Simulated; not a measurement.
Molecular dynamics of GeHCl₃O (part 1 of 2)

GeHCl₃O, computed with RKS revPBE/def2-SVP.

The geometry comes from this level: PBE0-D4/def2-TZVP. Figures and captions count atoms from 1; the log counts them from 0 in places.

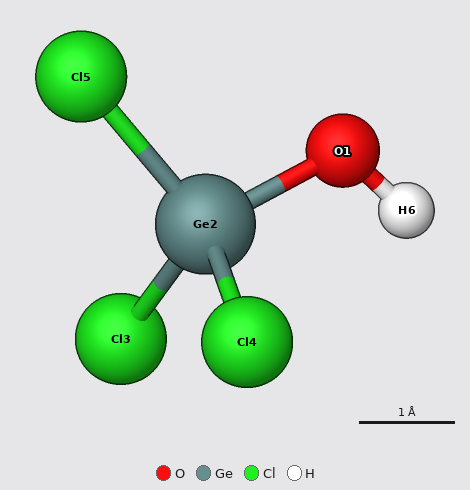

**Figure 1.** The structure as given in the input (ball-and-stick view, seen at a tilt; atoms are numbered from 1 in the order of the input). Sticks mark near contacts.

## Key numbers

| quantity | value |
| --- | --- |
| outcome | finished |
| mean temperature over the second half | 606 K |
| trajectory | 50 steps, 100 fs |
| ensemble | nvt_nose_hoover |
| temperature in the input | 1000 K |
| time step | 2 fs |
| potential energy (last step) | −96120.8522 eV |
| SCF solution under orbital rotations (last step) | stable |
| largest force (length of the vector) (last step) | 3.639 eV/Å |
| dipole moment (last step) | 1.92 D |
| hardware | 4 threads of Arm Neoverse V1, 23 GiB of memory available, shared host |
| wall time | 48 s (CPU time 3 min) |
| peak memory | 0.43 GiB |

So short a trajectory is not equilibrated. The mean temperature stays far from the 1000 K of the thermostat over the second half: the run isn't equilibrated.

## Input
```yaml
crystal:
  periodic: [false, false, false]
  atoms:
    - {symbol: O, position_ang: [-0.955284, 0.526339, 0.948905]}
    - {symbol: Ge, position_ang: [0.219384, 0.042038, -0.249001]}
    - {symbol: Cl, position_ang: [1.882665, -0.913843, 0.663393]}
    - {symbol: Cl, position_ang: [-0.634881, -1.313008, -1.644224]}
    - {symbol: Cl, position_ang: [0.829801, 1.810021, -1.221072]}
    - {symbol: H, position_ang: [-1.299683, -0.215548, 1.455900]}
basis:
  gaussian: {orbitals: def2-SVP}
hamiltonian: {xc: {name: revPBE}}
md: {timestep: 2 fs, n_steps: 50, ensemble: nvt_nose_hoover, temperature: 1000, initial_velocities: maxwell_boltzmann, seed: 7}
```

Launch command:
```bash
dft run in.yaml --threads 4 --pin off --events-out ev --progress --plain --max-ram 10444MiB
```

## Output
```
Functional definition: revPBE
  name "revPBE"
  cite "Zhang & Yang, Phys. Rev. Lett. 80, 890 (1998) doi:10.1103/PhysRevLett.80.890"
  cite "Perdew, Burke & Ernzerhof, Phys. Rev. Lett. 77, 3865 (1996) doi:10.1103/PhysRevLett.77.3865"
  parameter kappa = 1.245
  parameter beta = 0.06672455060314922
  exchange = pbe_x(kappa = kappa, mu = beta*pi^2/3)
  correlation = pbe_c(beta = beta)
1137 factors; their error is unknown
mean field evaluation 1: about -96115.2051 eV, gradient 5.9e1 eV
mean field evaluation 2: about -96063.5216 eV, gradient 1.6e2 eV
mean field evaluation 4: about -96120.7402 eV, gradient 1.3e1 eV
mean field evaluation 8: about -96121.1141 eV, gradient 2.2e-1 eV
mean field evaluation 16: about -96121.0390 eV, gradient 2.3e-5 eV
mean field -96121.03903697 eV, -3532.3830314283 hartree, gradient 2.3e-5 eV, S^2 0.000000; 0 other end points of the search recorded, 0 dependent functions left out
the calculation of the forces begins
reference -96121.03907182 eV, -3532.3830327092 hartree; 46, 46 occupied and 59, 59 virtual orbitals, 1137 factors
md step     0: t =     0.00 fs  T =  1000.0 K  F+E_penalty+E_count = -96121.03903697 eV  E_kin = 0.517040 eV  conserved = -96120.52199697 eV  (25 SCF iters)
these checks for a lower state are left out or cut short: starts, cluster_reference, orbital_swaps, neighbouring_geometries, increment
1137 factors; their error is unknown
mean field -96120.97164601 eV, -3532.3805548562 hartree, gradient 8.0e-5 eV, S^2 0.000000; 0 other end points of the search recorded, 0 dependent functions left out
the calculation of the forces begins
reference -96120.97168112 eV, -3532.3805561464 hartree; 46, 46 occupied and 59, 59 virtual orbitals, 1137 factors
md step     1: t =     2.00 fs  T =   922.7 K  F+E_penalty+E_count = -96120.97164601 eV  E_kin = 0.477048 eV  conserved = -96120.49460194 eV  (25 SCF iters)
[... from here on the SCF iterations and repeated set-up lines of each step are left out, up to the last step ...]
md step     2: t =     4.00 fs  T =   912.0 K  F+E_penalty+E_count = -96120.97779116 eV  E_kin = 0.471518 eV  conserved = -96120.50630674 eV  (25 SCF iters)
md step     3: t =     6.00 fs  T =   816.9 K  F+E_penalty+E_count = -96120.91895191 eV  E_kin = 0.422388 eV  conserved = -96120.49666000 eV  (26 SCF iters)
md step     4: t =     8.00 fs  T =   811.2 K  F+E_penalty+E_count = -96120.94289379 eV  E_kin = 0.419433 eV  conserved = -96120.52367517 eV  (25 SCF iters)
md step     5: t =    10.00 fs  T =   769.9 K  F+E_penalty+E_count = -96120.90007807 eV  E_kin = 0.398044 eV  conserved = -96120.50242523 eV  (26 SCF iters)
md step     6: t =    12.00 fs  T =   817.6 K  F+E_penalty+E_count = -96120.93379996 eV  E_kin = 0.422735 eV  conserved = -96120.51170738 eV  (26 SCF iters)
md step     7: t =    14.00 fs  T =   822.5 K  F+E_penalty+E_count = -96120.93438951 eV  E_kin = 0.425241 eV  conserved = -96120.51011509 eV  (26 SCF iters)
md step     8: t =    16.00 fs  T =   848.1 K  F+E_penalty+E_count = -96120.96243047 eV  E_kin = 0.438484 eV  conserved = -96120.52530408 eV  (26 SCF iters)
md step     9: t =    18.00 fs  T =   806.6 K  F+E_penalty+E_count = -96120.92631129 eV  E_kin = 0.417028 eV  conserved = -96120.51108396 eV  (26 SCF iters)
md step    10: t =    20.00 fs  T =   757.5 K  F+E_penalty+E_count = -96120.90246569 eV  E_kin = 0.391665 eV  conserved = -96120.51308430 eV  (26 SCF iters)
md step    11: t =    22.00 fs  T =   679.3 K  F+E_penalty+E_count = -96120.86919063 eV  E_kin = 0.351241 eV  conserved = -96120.52075162 eV  (26 SCF iters)
md step    12: t =    24.00 fs  T =   576.9 K  F+E_penalty+E_count = -96120.81054156 eV  E_kin = 0.298271 eV  conserved = -96120.51561116 eV  (26 SCF iters)
md step    13: t =    26.00 fs  T =   490.8 K  F+E_penalty+E_count = -96120.76255472 eV  E_kin = 0.253776 eV  conserved = -96120.51267123 eV  (26 SCF iters)
md step    14: t =    28.00 fs  T =   383.2 K  F+E_penalty+E_count = -96120.69992814 eV  E_kin = 0.198136 eV  conserved = -96120.50623163 eV  (26 SCF iters)
md step    15: t =    30.00 fs  T =   351.5 K  F+E_penalty+E_count = -96120.70135140 eV  E_kin = 0.181718 eV  conserved = -96120.52462807 eV  (26 SCF iters)
md step    16: t =    32.00 fs  T =   273.9 K  F+E_penalty+E_count = -96120.63440378 eV  E_kin = 0.141643 eV  conserved = -96120.49831484 eV  (25 SCF iters)
md step    17: t =    34.00 fs  T =   303.8 K  F+E_penalty+E_count = -96120.66276749 eV  E_kin = 0.157062 eV  conserved = -96120.51186857 eV  (27 SCF iters)
md step    18: t =    36.00 fs  T =   265.8 K  F+E_penalty+E_count = -96120.62756152 eV  E_kin = 0.137429 eV  conserved = -96120.49698041 eV  (26 SCF iters)
md step    19: t =    38.00 fs  T =   364.4 K  F+E_penalty+E_count = -96120.70307750 eV  E_kin = 0.188422 eV  conserved = -96120.52236603 eV  (29 SCF iters)
md step    20: t =    40.00 fs  T =   356.3 K  F+E_penalty+E_count = -96120.65689293 eV  E_kin = 0.184201 eV  conserved = -96120.48148963 eV  (26 SCF iters)
md step    21: t =    42.00 fs  T =   485.9 K  F+E_penalty+E_count = -96120.75306689 eV  E_kin = 0.251255 eV  conserved = -96120.51200374 eV  (26 SCF iters)
md step    22: t =    44.00 fs  T =   471.3 K  F+E_penalty+E_count = -96120.72182689 eV  E_kin = 0.243666 eV  conserved = -96120.49005136 eV  (26 SCF iters)
md step    23: t =    46.00 fs  T =   589.6 K  F+E_penalty+E_count = -96120.80937132 eV  E_kin = 0.304829 eV  conserved = -96120.51844761 eV  (26 SCF iters)
md step    24: t =    48.00 fs  T =   524.6 K  F+E_penalty+E_count = -96120.72637414 eV  E_kin = 0.271253 eV  conserved = -96120.47125857 eV  (26 SCF iters)
md step    25: t =    50.00 fs  T =   583.6 K  F+E_penalty+E_count = -96120.79635977 eV  E_kin = 0.301732 eV  conserved = -96120.51311334 eV  (26 SCF iters)
md step    26: t =    52.00 fs  T =   452.2 K  F+E_penalty+E_count = -96120.69838978 eV  E_kin = 0.233789 eV  conserved = -96120.48539260 eV  (26 SCF iters)
md step    27: t =    54.00 fs  T =   474.6 K  F+E_penalty+E_count = -96120.73674691 eV  E_kin = 0.245368 eV  conserved = -96120.51436044 eV  (26 SCF iters)
md step    28: t =    56.00 fs  T =   340.9 K  F+E_penalty+E_count = -96120.61336687 eV  E_kin = 0.176254 eV  conserved = -96120.46212790 eV  (26 SCF iters)
md step    29: t =    58.00 fs  T =   411.6 K  F+E_penalty+E_count = -96120.69496468 eV  E_kin = 0.212793 eV  conserved = -96120.50918828 eV  (26 SCF iters)
md step    30: t =    60.00 fs  T =   351.6 K  F+E_penalty+E_count = -96120.63296390 eV  E_kin = 0.181800 eV  conserved = -96120.48032335 eV  (25 SCF iters)
md step    31: t =    62.00 fs  T =   501.8 K  F+E_penalty+E_count = -96120.74067020 eV  E_kin = 0.259442 eV  conserved = -96120.51292666 eV  (25 SCF iters)
md step    32: t =    64.00 fs  T =   486.5 K  F+E_penalty+E_count = -96120.67495280 eV  E_kin = 0.251530 eV  conserved = -96120.45819334 eV  (25 SCF iters)
md step    33: t =    66.00 fs  T =   634.6 K  F+E_penalty+E_count = -96120.79729673 eV  E_kin = 0.328109 eV  conserved = -96120.50760082 eV  (26 SCF iters)
md step    34: t =    68.00 fs  T =   567.8 K  F+E_penalty+E_count = -96120.72858662 eV  E_kin = 0.293558 eV  conserved = -96120.47748458 eV  (26 SCF iters)
md step    35: t =    70.00 fs  T =   663.9 K  F+E_penalty+E_count = -96120.80605037 eV  E_kin = 0.343255 eV  conserved = -96120.50954636 eV  (25 SCF iters)
md step    36: t =    72.00 fs  T =   543.9 K  F+E_penalty+E_count = -96120.68330827 eV  E_kin = 0.281225 eV  conserved = -96120.45317983 eV  (26 SCF iters)
md step    37: t =    74.00 fs  T =   591.9 K  F+E_penalty+E_count = -96120.75697126 eV  E_kin = 0.306028 eV  conserved = -96120.50627641 eV  (26 SCF iters)
md step    38: t =    76.00 fs  T =   441.2 K  F+E_penalty+E_count = -96120.64254650 eV  E_kin = 0.228111 eV  conserved = -96120.47375259 eV  (26 SCF iters)
md step    39: t =    78.00 fs  T =   505.1 K  F+E_penalty+E_count = -96120.70177745 eV  E_kin = 0.261145 eV  conserved = -96120.50374708 eV  (25 SCF iters)
md step    40: t =    80.00 fs  T =   395.6 K  F+E_penalty+E_count = -96120.59175382 eV  E_kin = 0.204563 eV  conserved = -96120.45405075 eV  (26 SCF iters)
md step    41: t =    82.00 fs  T =   495.5 K  F+E_penalty+E_count = -96120.69693538 eV  E_kin = 0.256192 eV  conserved = -96120.51145815 eV  (25 SCF iters)
md step    42: t =    84.00 fs  T =   439.6 K  F+E_penalty+E_count = -96120.63049015 eV  E_kin = 0.227283 eV  conserved = -96120.47810582 eV  (28 SCF iters)
md step    43: t =    86.00 fs  T =   605.1 K  F+E_penalty+E_count = -96120.73686331 eV  E_kin = 0.312846 eV  conserved = -96120.50375416 eV  (25 SCF iters)
md step    44: t =    88.00 fs  T =   626.2 K  F+E_penalty+E_count = -96120.70658754 eV  E_kin = 0.323781 eV  conserved = -96120.46840093 eV  (29 SCF iters)
md step    45: t =    90.00 fs  T =   814.1 K  F+E_penalty+E_count = -96120.85057299 eV  E_kin = 0.420920 eV  conserved = -96120.52226530 eV  (26 SCF iters)
md step    46: t =    92.00 fs  T =   844.3 K  F+E_penalty+E_count = -96120.82670528 eV  E_kin = 0.436533 eV  conserved = -96120.49100027 eV  (26 SCF iters)
md step    47: t =    94.00 fs  T =  1003.3 K  F+E_penalty+E_count = -96120.91947157 eV  E_kin = 0.518731 eV  conserved = -96120.51084318 eV  (26 SCF iters)
md step    48: t =    96.00 fs  T =   993.3 K  F+E_penalty+E_count = -96120.88279972 eV  E_kin = 0.513554 eV  conserved = -96120.48944843 eV  (29 SCF iters)
md step    49: t =    98.00 fs  T =  1048.0 K  F+E_penalty+E_count = -96120.94296923 eV  E_kin = 0.541865 eV  conserved = -96120.53169679 eV  (26 SCF iters)
these checks for a lower state are left out or cut short: starts, cluster_reference, orbital_swaps, neighbouring_geometries, increment
1137 factors; their error is unknown
mean field -96120.85212028 eV, -3532.3761623665 hartree, gradient 7.6e-5 eV, S^2 0.000000; 0 other end points of the search recorded, 0 dependent functions left out
the calculation of the forces begins
reference -96120.85215559 eV, -3532.3761636641 hartree; 46, 46 occupied and 59, 59 virtual orbitals, 1137 factors
1137 factors; their error is unknown
mean field evaluation 320: about -96120.9200 eV, gradient 3.0e-1 eV
mean field -96120.85212028 eV, -3532.3761623665 hartree, gradient 7.6e-5 eV, S^2 0.000000; 1 other end points of the search recorded, 0 dependent functions left out
the calculation of the forces begins
reference -96120.85215559 eV, -3532.3761636641 hartree; 46, 46 occupied and 59, 59 virtual orbitals, 1137 factors
md step    50: t =   100.00 fs  T =   948.3 K  F+E_penalty+E_count = -96120.85212028 eV  E_kin = 0.490329 eV  conserved = -96120.50259280 eV  (28 SCF iters)
```

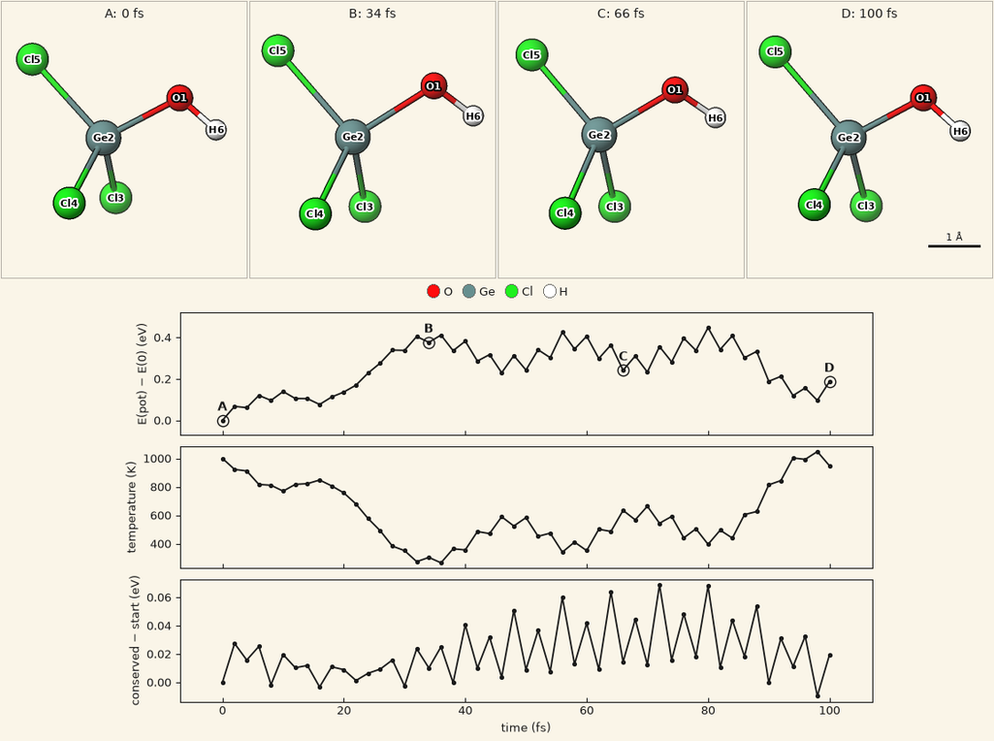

**Figure 2.** Frames of the molecular dynamics (ball-and-stick, seen at a tilt) above the curves, on which the letters mark them. The trajectory kept here has 51 frames over 100 fs. The temperature starts at 1000 K, ranges from 266 to 1048 K and averages 606 K over the second half. The potential energy ends 0.187 eV above its first value. The conserved quantity stays within 0.079 eV. After an unweighted best fit of the last frame on the first, the root-mean-square displacement is 0.12 Å, and Cl5 has moved furthest (0.20 Å).

```
Total energy: -96120.85215559 eV, -3532.3761636641 hartree
Atom 0 at    -0.866779     0.549544     0.956715 Å, force    -2.564034    -0.883407     2.426112 eV/Å
Atom 1 at     0.241887     0.057445    -0.242475 Å, force     1.730674     0.316604    -1.362686 eV/Å
Atom 2 at     1.839044    -1.080092     0.711838 Å, force     0.168017     0.300436    -0.094045 eV/Å
Atom 3 at    -0.577708    -1.331376    -1.625168 Å, force    -0.396208    -0.436244    -0.612776 eV/Å
Atom 4 at     0.731801     1.953372    -1.303771 Å, force     0.010641    -0.906305     0.532723 eV/Å
Atom 5 at    -1.355885    -0.242731     1.396189 Å, force     1.050909     1.608916    -0.889328 eV/Å
Dipole moment:    -0.246367    -0.224228     0.221101 e Å
```

## Trajectory as extended XYZ (Å, eV, eV/Å), 51 frames, from step=0 to step=50
```
6
Properties=species:S:1:pos:R:3:forces:R:3 step=0 time_fs=0.0 energy=-96121.03904 temperature=1000.0
O    -0.9553    0.5263    0.9489   -0.3876   0.8822   0.2683
Ge    0.2194    0.0420   -0.2490    0.0814  -0.1288  -0.0664
Cl    1.8827   -0.9138    0.6634    0.6457  -0.3622   0.3421
Cl   -0.6349   -1.3130   -1.6442   -0.3214  -0.5157  -0.5443
Cl    0.8298    1.8100   -1.2211    0.2275   0.6965  -0.3687
H    -1.2997   -0.2155    1.4559   -0.2456  -0.5720   0.3690
6
Properties=species:S:1:pos:R:3:forces:R:3 step=1 time_fs=2.0 energy=-96120.97165 temperature=922.7
O    -0.9346    0.5372    0.9398   -1.9539  -0.9737   2.3673
Ge    0.2102    0.0413   -0.2450    0.8456  -0.1336  -0.7119
Cl    1.8814   -0.9243    0.6613    0.5592  -0.2992   0.2932
Cl   -0.6256   -1.3220   -1.6438   -0.3409  -0.4938  -0.5425
Cl    0.8312    1.8266   -1.2252    0.1198   0.3709  -0.2097
H    -1.2953   -0.2369    1.5119    0.7701   1.5293  -1.1965
6
Properties=species:S:1:pos:R:3:forces:R:3 step=2 time_fs=4.0 energy=-96120.97779 temperature=912.0
O    -0.9186    0.5458    0.9364   -2.0903  -0.3102   2.4183
Ge    0.2015    0.0405   -0.2413    1.5002  -0.0766  -1.2773
Cl    1.8807   -0.9351    0.6595    0.4493  -0.2251   0.2442
Cl   -0.6167   -1.3315   -1.6439   -0.3556  -0.4506  -0.5128
Cl    0.8326    1.8436   -1.2295    0.0164   0.0592  -0.0598
H    -1.2614   -0.1998    1.5220    0.4801   1.0034  -0.8127
6
Properties=species:S:1:pos:R:3:forces:R:3 step=3 time_fs=6.0 energy=-96120.91895 temperature=816.9
O    -0.9077    0.5536    0.9389   -0.9563   2.5418   0.2610
Ge    0.1936    0.0397   -0.2383    1.9673   0.0510  -1.6779
Cl    1.8805   -0.9461    0.6580    0.3241  -0.1429   0.1968
Cl   -0.6082   -1.3415   -1.6446   -0.3658  -0.3891  -0.4614
Cl    0.8341    1.8607   -1.2340   -0.0803  -0.2295   0.0769
H    -1.2092   -0.1242    1.5011   -0.8890  -1.8313   1.6047
6
Properties=species:S:1:pos:R:3:forces:R:3 step=4 time_fs=8.0 energy=-96120.94289 temperature=811.2
O    -0.8990    0.5675    0.9420   -1.6146   1.4617   1.3224
Ge    0.1867    0.0389   -0.2362    2.2787   0.0961  -1.9106
Cl    1.8806   -0.9573    0.6566    0.2188  -0.0697   0.1500
Cl   -0.6001   -1.3519   -1.6457   -0.3685  -0.3301  -0.4184
Cl    0.8356    1.8775   -1.2383   -0.1633  -0.4708   0.1897
H    -1.1910   -0.1187    1.5415   -0.3511  -0.6873   0.6669
6
Properties=species:S:1:pos:R:3:forces:R:3 step=5 time_fs=10.0 energy=-96120.90008 temperature=769.9
O    -0.8943    0.5850    0.9483   -2.4290  -0.5251   3.1086
Ge    0.1810    0.0381   -0.2351    2.3774   0.1510  -1.9155
Cl    1.8810   -0.9685    0.6555    0.1235  -0.0005   0.1052
Cl   -0.5924   -1.3627   -1.6474   -0.3659  -0.2678  -0.3741
Cl    0.8368    1.8938   -1.2424   -0.2350  -0.6736   0.2841
H    -1.1862   -0.1395    1.6076    0.5290   1.3160  -1.2083
6
Properties=species:S:1:pos:R:3:forces:R:3 step=6 time_fs=12.0 energy=-96120.93380 temperature=817.6
O    -0.8954    0.6012    0.9620   -1.9369  -0.3553   2.4633
Ge    0.1766    0.0374   -0.2351    2.2248   0.3585  -1.6714
Cl    1.8816   -0.9798    0.6545    0.0187   0.0742   0.0647
Cl   -0.5850   -1.3738   -1.6494   -0.3616  -0.1912  -0.3119
Cl    0.8378    1.9094   -1.2463   -0.2985  -0.8566   0.3671
H    -1.1612   -0.1100    1.6273    0.3537   0.9704  -0.9118
6
Properties=species:S:1:pos:R:3:forces:R:3 step=7 time_fs=14.0 energy=-96120.93439 temperature=822.5
O    -0.9012    0.6165    0.9818   -0.5598   1.7664  -0.4225
Ge    0.1733    0.0369   -0.2359    1.9092   0.6610  -1.2665
Cl    1.8821   -0.9910    0.6535   -0.0897   0.1519   0.0288
Cl   -0.5781   -1.3851   -1.6518   -0.3553  -0.1039  -0.2376
Cl    0.8384    1.9241   -1.2497   -0.3535  -1.0186   0.4383
H    -1.1226   -0.0433    1.6122   -0.5508  -1.4567   1.4594
6
Properties=species:S:1:pos:R:3:forces:R:3 step=8 time_fs=16.0 energy=-96120.96243 temperature=848.1
O    -0.9083    0.6362    1.0005   -0.3739   0.9235  -0.3437
Ge    0.1711    0.0368   -0.2374    1.5722   0.8723  -0.8244
Cl    1.8826   -1.0020    0.6525   -0.1734   0.2179  -0.0042
Cl   -0.5716   -1.3965   -1.6545   -0.3426  -0.0223  -0.1743
Cl    0.8387    1.9376   -1.2526   -0.3954  -1.1414   0.4902
H    -1.1051   -0.0323    1.6529   -0.2869  -0.8499   0.8564
6
Properties=species:S:1:pos:R:3:forces:R:3 step=9 time_fs=18.0 energy=-96120.92631 temperature=806.6
O    -0.9164    0.6580    1.0184   -0.5738  -1.2645   1.2305
Ge    0.1697    0.0371   -0.2394    1.2468   1.0142  -0.3923
Cl    1.8828   -1.0128    0.6516   -0.2392   0.2756  -0.0345
Cl   -0.5654   -1.4079   -1.6573   -0.3250   0.0575  -0.1160
Cl    0.8385    1.9499   -1.2550   -0.4259  -1.2324   0.5265
H    -1.0985   -0.0539    1.7265    0.3170   1.1496  -1.2142
6
Properties=species:S:1:pos:R:3:forces:R:3 step=10 time_fs=20.0 energy=-96120.90247 temperature=757.5
O    -0.9258    0.6768    1.0393   -0.1258  -1.3972   0.7001
Ge    0.1690    0.0380   -0.2415    0.9318   1.1755  -0.0010
Cl    1.8828   -1.0233    0.6506   -0.3072   0.3355  -0.0604
Cl   -0.5595   -1.4193   -1.6603   -0.3063   0.1469  -0.0464
Cl    0.8379    1.9609   -1.2569   -0.4494  -1.3105   0.5553
H    -1.0799   -0.0315    1.7536    0.2570   1.0498  -1.1476
6
Properties=species:S:1:pos:R:3:forces:R:3 step=11 time_fs=22.0 energy=-96120.86919 temperature=679.3
O    -0.9355    0.6923    1.0618    0.6650   0.4509  -1.8714
Ge    0.1688    0.0395   -0.2437    0.6553   1.3281   0.3165
Cl    1.8825   -1.0334    0.6496   -0.3760   0.3968  -0.0815
Cl   -0.5541   -1.4305   -1.6633   -0.2870   0.2447   0.0323
Cl    0.8368    1.9705   -1.2581   -0.4668  -1.3765   0.5772
H    -1.0513    0.0312    1.7368   -0.1904  -1.0441   1.0269
6
Properties=species:S:1:pos:R:3:forces:R:3 step=12 time_fs=24.0 energy=-96120.81054 temperature=576.9
O    -0.9437    0.7088    1.0799    0.8875   0.4789  -2.3685
Ge    0.1689    0.0417   -0.2456    0.4469   1.3786   0.5499
Cl    1.8818   -1.0431    0.6484   -0.4257   0.4485  -0.0992
Cl   -0.5489   -1.4415   -1.6663   -0.2636   0.3385   0.1037
Cl    0.8352    1.9785   -1.2587   -0.4741  -1.4146   0.5853
H    -1.0301    0.0539    1.7593   -0.1712  -1.2298   1.2288
```
